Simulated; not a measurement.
## Run report: CH3Cl2FSi, molecular dynamics (part 1 of 2)

The run: molecular dynamics of CH3Cl2FSi, SMILES FC([SiH3])(Cl)Cl. Method and program: RKS BLYP/6-31G*.

The geometry comes from this level: PBE0-D4/def2-TZVP.

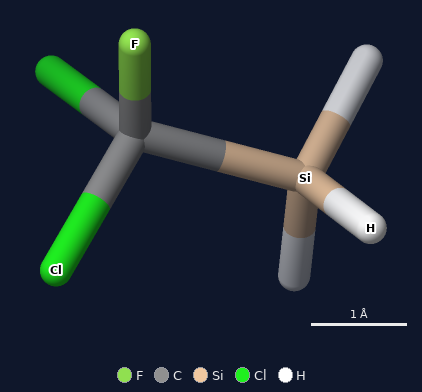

Fig. 1: The structure as given in the input (stick view, seen at a tilt). Bond lengths as drawn: C–Cl 1.78 Å, C–F 1.35 Å, C–Si 1.92 Å and H–Si 1.48 Å.

### Summary

```csv
quantity,value
outcome,finished
mean temperature over the second half,236 K
trajectory,"20 steps, 10 fs"
ensemble,nvt_langevin
temperature in the input,300 K
time step,0.5 fs
potential energy (last step),−36722.1720 eV
SCF solution under orbital rotations (last step),stable
largest force (length of the vector) (last step),1.309 eV/Å
dipole moment (last step),1.82 D
hardware,"4 threads of Arm Neoverse V1, 23 GiB of memory available, shared host"
wall time,22 s (CPU time 80 s)
peak memory,0.43 GiB
```

### Remarks

So short a trajectory is not equilibrated. The logged temperature at the start can lie below the typed one, since it is counted over all degrees of freedom.

### The input
```yaml
crystal:
  periodic: [false, false, false]
  atoms:
    - {symbol: F, position_ang: [-0.614429, 1.809505, -0.097784]}
    - {symbol: C, position_ang: [-0.393436, 0.568252, -0.589284]}
    - {symbol: Si, position_ang: [0.458388, -0.564494, 0.703453]}
    - {symbol: Cl, position_ang: [-1.961775, -0.124235, -1.051003]}
    - {symbol: Cl, position_ang: [0.642018, 0.724284, -2.023129]}
    - {symbol: H, position_ang: [-0.440432, -0.650356, 1.877914]}
    - {symbol: H, position_ang: [1.751615, 0.064248, 1.059615]}
    - {symbol: H, position_ang: [0.650051, -1.884203, 0.064420]}
basis:
  gaussian: {orbitals: "6-31G*"}
hamiltonian: {xc: {name: BLYP}}
md: {timestep: 0.5 fs, n_steps: 20, ensemble: nvt_langevin, temperature: 300, initial_velocities: maxwell_boltzmann, friction: 0.01, seed: 178}
```

Run as:
```bash
dft run in.yaml --threads 4 --pin off --events-out ev --progress --plain --max-ram 10444MiB
```

### Log
```
Functional definition: BLYP
  name "BLYP"
  cite "Becke, Phys. Rev. A 38, 3098 (1988) doi:10.1103/PhysRevA.38.3098"
  cite "Lee, Yang & Parr, Phys. Rev. B 37, 785 (1988) doi:10.1103/PhysRevB.37.785"
  parameter beta = 0.0042
  parameter a = 0.04918
  parameter b = 0.132
  parameter c = 0.2533
  parameter d = 0.349
  exchange = b88_x(beta = beta)
  correlation = lyp_c(a = a, b = b, c = c, d = d)
1083 factors; their error is unknown
mean field evaluation 1: about -36721.0694 eV, gradient 2.4e1 eV
mean field evaluation 2: about -36720.3911 eV, gradient 3.4e1 eV
mean field evaluation 4: about -36722.3146 eV, gradient 1.2e0 eV
mean field evaluation 8: about -36722.3189 eV, gradient 3.3e-2 eV
mean field evaluation 16: about -36722.2435 eV, gradient 2.4e-5 eV
mean field -36722.24351321 eV, -1349.5175578799 hartree, gradient 2.4e-5 eV, S^2 0.000000; 0 other end points of the search recorded, 0 dependent functions left out
the calculation of the forces begins
reference -36722.24383209 eV, -1349.5175695983 hartree; 33, 33 occupied and 60, 60 virtual orbitals, 1083 factors
md step     0: t =     0.00 fs  T =   262.5 K  F+E_penalty+E_count = -36722.24351321 eV  E_kin = 0.271446 eV  (27 SCF iters)
these checks for a lower state are left out or cut short: starts, cluster_reference, orbital_swaps, neighbouring_geometries, increment
1083 factors; their error is unknown
mean field -36722.24217405 eV, -1349.5175086664 hartree, gradient 1.1e-5 eV, S^2 0.000000; 0 other end points of the search recorded, 0 dependent functions left out
[... from here on the field's lines of each further geometry are left out, up to the last ...]
md step     1: t =     0.50 fs  T =   259.3 K  F+E_penalty+E_count = -36722.24217405 eV  E_kin = 0.268113 eV  (31 SCF iters)
md step     2: t =     1.00 fs  T =   264.0 K  F+E_penalty+E_count = -36722.23631687 eV  E_kin = 0.272969 eV  (31 SCF iters)
md step     3: t =     1.50 fs  T =   238.1 K  F+E_penalty+E_count = -36722.22664906 eV  E_kin = 0.246198 eV  (31 SCF iters)
md step     4: t =     2.00 fs  T =   231.2 K  F+E_penalty+E_count = -36722.21558304 eV  E_kin = 0.239047 eV  (31 SCF iters)
md step     5: t =     2.50 fs  T =   215.5 K  F+E_penalty+E_count = -36722.20525226 eV  E_kin = 0.222818 eV  (31 SCF iters)
md step     6: t =     3.00 fs  T =   211.2 K  F+E_penalty+E_count = -36722.19604324 eV  E_kin = 0.218439 eV  (31 SCF iters)
md step     7: t =     3.50 fs  T =   211.4 K  F+E_penalty+E_count = -36722.18849256 eV  E_kin = 0.218581 eV  (30 SCF iters)
md step     8: t =     4.00 fs  T =   219.1 K  F+E_penalty+E_count = -36722.18340640 eV  E_kin = 0.226617 eV  (31 SCF iters)
md step     9: t =     4.50 fs  T =   210.7 K  F+E_penalty+E_count = -36722.18045142 eV  E_kin = 0.217836 eV  (31 SCF iters)
md step    10: t =     5.00 fs  T =   232.2 K  F+E_penalty+E_count = -36722.18016668 eV  E_kin = 0.240146 eV  (30 SCF iters)
md step    11: t =     5.50 fs  T =   236.7 K  F+E_penalty+E_count = -36722.18117977 eV  E_kin = 0.244717 eV  (31 SCF iters)
md step    12: t =     6.00 fs  T =   251.0 K  F+E_penalty+E_count = -36722.18109889 eV  E_kin = 0.259516 eV  (31 SCF iters)
md step    13: t =     6.50 fs  T =   253.3 K  F+E_penalty+E_count = -36722.17991002 eV  E_kin = 0.261961 eV  (31 SCF iters)
md step    14: t =     7.00 fs  T =   248.1 K  F+E_penalty+E_count = -36722.17795239 eV  E_kin = 0.256566 eV  (31 SCF iters)
md step    15: t =     7.50 fs  T =   233.1 K  F+E_penalty+E_count = -36722.17563385 eV  E_kin = 0.240998 eV  (31 SCF iters)
md step    16: t =     8.00 fs  T =   227.3 K  F+E_penalty+E_count = -36722.17340508 eV  E_kin = 0.235086 eV  (31 SCF iters)
md step    17: t =     8.50 fs  T =   232.6 K  F+E_penalty+E_count = -36722.17173019 eV  E_kin = 0.240495 eV  (28 SCF iters)
md step    18: t =     9.00 fs  T =   230.3 K  F+E_penalty+E_count = -36722.17095010 eV  E_kin = 0.238192 eV  (31 SCF iters)
md step    19: t =     9.50 fs  T =   226.4 K  F+E_penalty+E_count = -36722.17106685 eV  E_kin = 0.234160 eV  (31 SCF iters)
the calculation of the forces begins
reference -36722.17201377 eV, -1349.5149303239 hartree; 33, 33 occupied and 60, 60 virtual orbitals, 1083 factors
1083 factors; their error is unknown
mean field evaluation 192: about -36722.1717 eV, gradient 1.8e-3 eV
mean field -36722.17169486 eV, -1349.5149186040 hartree, gradient 1.7e-5 eV, S^2 0.000000; 1 other end points of the search recorded, 0 dependent functions left out
the calculation of the forces begins
reference -36722.17201377 eV, -1349.5149303239 hartree; 33, 33 occupied and 60, 60 virtual orbitals, 1083 factors
md step    20: t =    10.00 fs  T =   226.0 K  F+E_penalty+E_count = -36722.17169486 eV  E_kin = 0.233747 eV  (29 SCF iters)
```

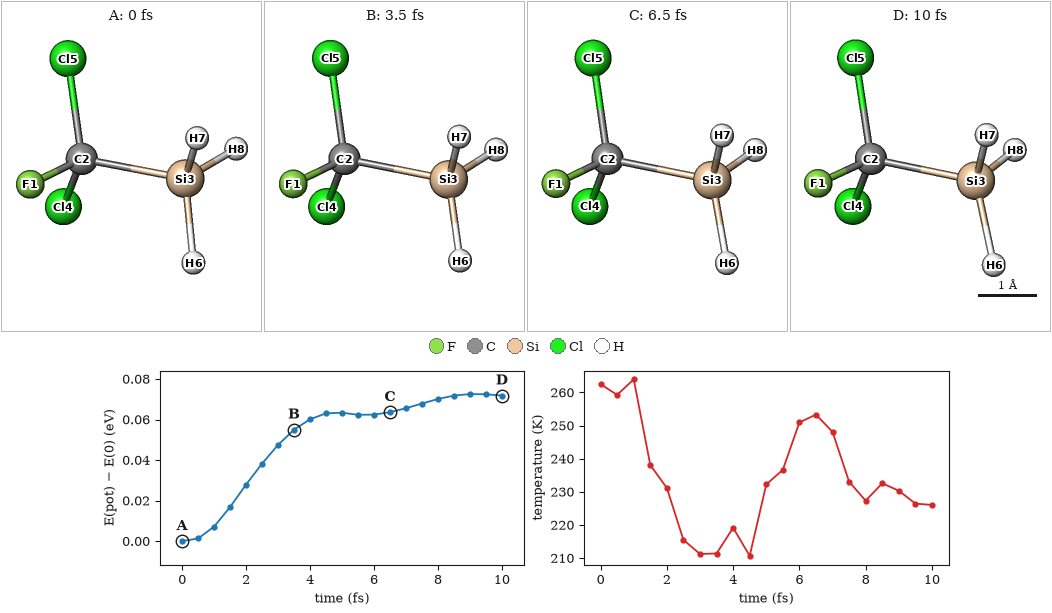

Fig. 2: Frames of the molecular dynamics (ball-and-stick, seen at a tilt) above the curves, on which the letters mark them. The trajectory kept here has 21 frames over 10 fs. The temperature starts at 262 K, ranges from 211 to 264 K and averages 236 K over the second half. The potential energy ends 0.072 eV above its first value. After an unweighted best fit of the last frame on the first, the root-mean-square displacement is 0.11 Å, and H6 has moved furthest (0.22 Å).

```
Total energy: -36722.17201377 eV, -1349.5149303239 hartree
Atom 0 at    -0.594318     1.847922    -0.114921 Å, force    -0.216450    -0.069203     0.048822 eV/Å
Atom 1 at    -0.394082     0.559977    -0.593465 Å, force     0.367533     0.578001     1.115525 eV/Å
Atom 2 at     0.482354    -0.557018     0.749969 Å, force     0.035341     0.334595     0.082468 eV/Å
Atom 3 at    -1.962116    -0.161573    -1.030002 Å, force    -1.028484    -0.259167    -0.185890 eV/Å
Atom 4 at     0.621953     0.728115    -2.060775 Å, force     0.573216    -0.029516    -0.613935 eV/Å
Atom 5 at    -0.249969    -0.685087     2.090339 Å, force     0.125110     0.094582    -0.710030 eV/Å
Atom 6 at     1.817607     0.090507     0.993476 Å, force    -0.122602    -0.241017    -0.022354 eV/Å
Atom 7 at     0.514430    -1.801193    -0.050041 Å, force     0.266336    -0.408274     0.285394 eV/Å
Dipole moment:     0.141834    -0.219710     0.275438 e Å
```

### Trajectory as extended XYZ (Å, eV, eV/Å), 21 frames, from step=0 to step=20
```
8
Properties=species:S:1:pos:R:3:forces:R:3 step=0 time_fs=0.0 energy=-36722.24351 temperature=262.5
F    -0.6144    1.8095   -0.0978   -0.1486   1.0123   0.4857
C    -0.3934    0.5683   -0.5893    0.3379  -0.4369   0.5235
Si    0.4584   -0.5645    0.7035    0.0861  -0.0816   0.1596
Cl   -1.9618   -0.1242   -1.0510   -1.2477  -0.5026  -0.3135
Cl    0.6420    0.7243   -2.0231    0.8307   0.1748  -1.0895
H    -0.4404   -0.6504    1.8779   -0.0782  -0.0240   0.1755
H     1.7516    0.0642    1.0596    0.1651   0.0553   0.0847
H     0.6501   -1.8842    0.0644    0.0546  -0.1974  -0.0260
8
Properties=species:S:1:pos:R:3:forces:R:3 step=1 time_fs=0.5 energy=-36722.24217 temperature=259.3
F    -0.6130    1.8109   -0.0988   -0.1658   0.9802   0.4625
C    -0.3953    0.5680   -0.5913    0.4015  -0.4181   0.6016
Si    0.4588   -0.5637    0.7064    0.2718  -0.1186  -0.1119
Cl   -1.9616   -0.1260   -1.0497   -1.2697  -0.4963  -0.3213
Cl    0.6411    0.7247   -2.0251    0.8151   0.1659  -1.0778
H    -0.4272   -0.6537    1.8762   -0.2111  -0.0257   0.3403
H     1.7560    0.0718    1.0582    0.0884  -0.0063   0.0583
H     0.6377   -1.8876    0.0553    0.0697  -0.0812   0.0483
8
Properties=species:S:1:pos:R:3:forces:R:3 step=2 time_fs=1.0 energy=-36722.23632 temperature=264.0
F    -0.6116    1.8122   -0.0995   -0.1818   0.9420   0.4384
C    -0.3971    0.5674   -0.5930    0.4612  -0.3894   0.6746
Si    0.4593   -0.5629    0.7094    0.4550  -0.1614  -0.3819
Cl   -1.9615   -0.1277   -1.0485   -1.2905  -0.4903  -0.3278
Cl    0.6401    0.7250   -2.0269    0.7990   0.1563  -1.0633
H    -0.4134   -0.6573    1.8756   -0.3409  -0.0286   0.5017
H     1.7604    0.0798    1.0568    0.0121  -0.0682   0.0316
H     0.6256   -1.8914    0.0459    0.0859   0.0397   0.1268
8
Properties=species:S:1:pos:R:3:forces:R:3 step=3 time_fs=1.5 energy=-36722.22665 temperature=238.1
F    -0.6103    1.8135   -0.1003   -0.1980   0.9067   0.4148
C    -0.3989    0.5670   -0.5946    0.5168  -0.3622   0.7437
Si    0.4600   -0.5619    0.7123    0.6169  -0.2091  -0.6373
Cl   -1.9614   -0.1296   -1.0474   -1.3094  -0.4837  -0.3333
Cl    0.6391    0.7253   -2.0287    0.7832   0.1472  -1.0480
H    -0.3997   -0.6608    1.8767   -0.4559  -0.0326   0.6451
H     1.7647    0.0874    1.0552   -0.0555  -0.1242   0.0079
H     0.6140   -1.8947    0.0357    0.1018   0.1579   0.2071
8
Properties=species:S:1:pos:R:3:forces:R:3 step=4 time_fs=2.0 energy=-36722.21558 temperature=231.2
F    -0.6092    1.8148   -0.1011   -0.2129   0.8756   0.3933
C    -0.4005    0.5667   -0.5959    0.5626  -0.3378   0.8035
Si    0.4606   -0.5611    0.7150    0.7451  -0.2521  -0.8536
Cl   -1.9613   -0.1314   -1.0465   -1.3220  -0.4757  -0.3363
Cl    0.6380    0.7256   -2.0306    0.7679   0.1383  -1.0311
H    -0.3872   -0.6634    1.8797   -0.5432  -0.0365   0.7531
H     1.7690    0.0937    1.0534   -0.1157  -0.1747  -0.0134
H     0.6024   -1.8973    0.0252    0.1182   0.2630   0.2845
8
Properties=species:S:1:pos:R:3:forces:R:3 step=5 time_fs=2.5 energy=-36722.20525 temperature=215.5
F    -0.6082    1.8162   -0.1017   -0.2254   0.8423   0.3721
C    -0.4017    0.5665   -0.5970    0.5990  -0.3113   0.8559
Si    0.4613   -0.5604    0.7176    0.8465  -0.2701  -1.0126
Cl   -1.9614   -0.1332   -1.0456   -1.3286  -0.4667  -0.3366
Cl    0.6369    0.7260   -2.0325    0.7526   0.1293  -1.0111
H    -0.3758   -0.6658    1.8850   -0.5968  -0.0377   0.8178
H     1.7742    0.0996    1.0515   -0.1845  -0.2282  -0.0357
H     0.5905   -1.8988    0.0154    0.1372   0.3423   0.3503
```
